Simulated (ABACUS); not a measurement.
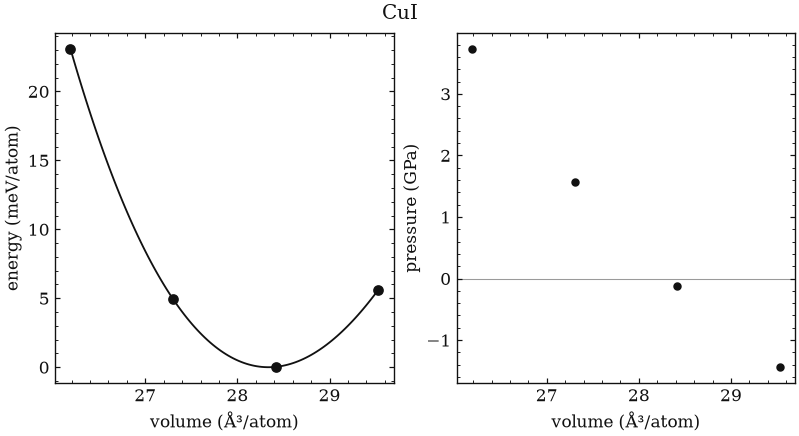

Plotted: energy and pressure against volume for CuI, space group F-43m (No. 216).

Cell as given: a = 4.287 Å, b = 4.287 Å, c = 4.287 Å, α = 60.00°, β = 60.00°, γ = 60.00°; 2 atoms.

How it was computed, with ABACUS 3.10.1: DFT in plane waves or numerical atomic orbitals with pseudopotentials, no spin polarisation; energies at scaled volumes of the given cell, shape and fractions fixed, counted from the fit's minimum, third-order Birch-Murnaghan fit. Level: PBE.

- k mesh: 7×7×7
- occupations: Fermi–Dirac
- smearing width: 0.05 eV
- potentials: unnamed-code NC PBE
- wave cutoff: 1361 eV
- density cutoff: 5442 eV
- program settings: basis TZDP

How stiff is the solid, and where is its volume at rest?

Answer. A third-order Birch–Murnaghan fit gives V0 = 28.34 Å³/atom, B0 = 38.9 GPa and B′ = 4.9.

How does the pressure vary with volume?

Answer. It falls from 3.73 GPa at volume 26.19 Å³/atom to −1.44 GPa at 29.53 Å³/atom, and changes sign near 28.3 Å³/atom.

Note: home made orbitals.

The computed values:

```csv
volume (Å³/atom),energy (meV/atom),pressure (GPa)
26.19,23.08,3.73
27.30,4.93,1.57
28.42,0.03,-0.12
29.53,5.63,-1.44
```

Run times: 5 timed runs behind this (PBE equation of state; inputs of 2 atoms) needed 7.3 to 31 s of wall time each (median 7.9 s), on 4 MPI ranks of AMD EPYC 9R14 (Zen 4). Launch command: `OMP_NUM_THREADS=1 mpirun -np 4 abacus > log`. The hosts were shared with other jobs, which can slow a run.
